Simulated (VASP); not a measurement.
# NiTe₂: density of states

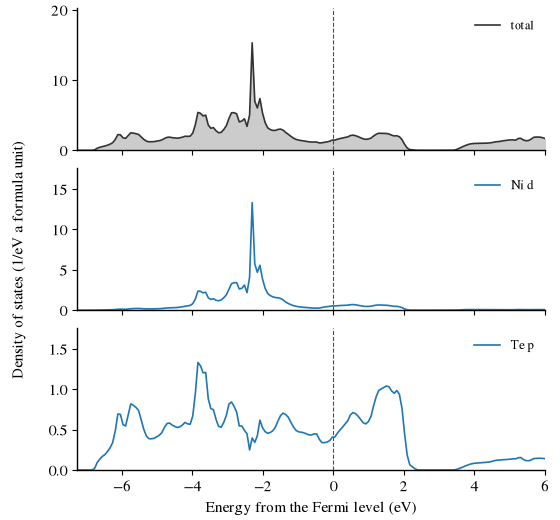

Melonite (NiTe₂), trigonal, space group P3̄m1 (No. 164), a = 3.858 Å and c = 5.256 Å. An r²SCAN+rVV10 calculation by VASP (12 × 12 × 8 k-points). Zero is the Fermi level.

The density of states at the Fermi level is 1.4 per eV and formula unit; within 0.3 eV of it the states are a mix of Ni d (35 %) and Te p (30 %). By $\gamma = \pi^2 k_B^2 N(E_F)/3$ this means an electronic heat capacity of 3.4 mJ/(mol K²) times the temperature, before electron–phonon coupling raises it. From about −6.8 eV up to zero the filled states follow one another without a break and hold 18 electrons a formula unit; taken together they are mainly Ni d (about 45 %). The uppermost eV alone is a mix of Te p (35 %) and Ni d (30 %). The run's other about 4.1 electrons a formula unit lie deeper. The run allowed for magnetic moments and ended with none. The curves by orbital and the shares of the total count only what lies inside spheres round the atoms; the rest lies between them. No spin–orbit coupling is included, which for Te changes the states noticeably.

Measured cost: 7.4 min on 2 MPI ranks of Intel Xeon Platinum 8488C (Sapphire Rapids), shared host (VASP, SCF and DOS, r2SCAN+rVV10, spin-polarised, NiTe2, 3 atoms, k-mesh 12×12×8, cutoff 400 eV).
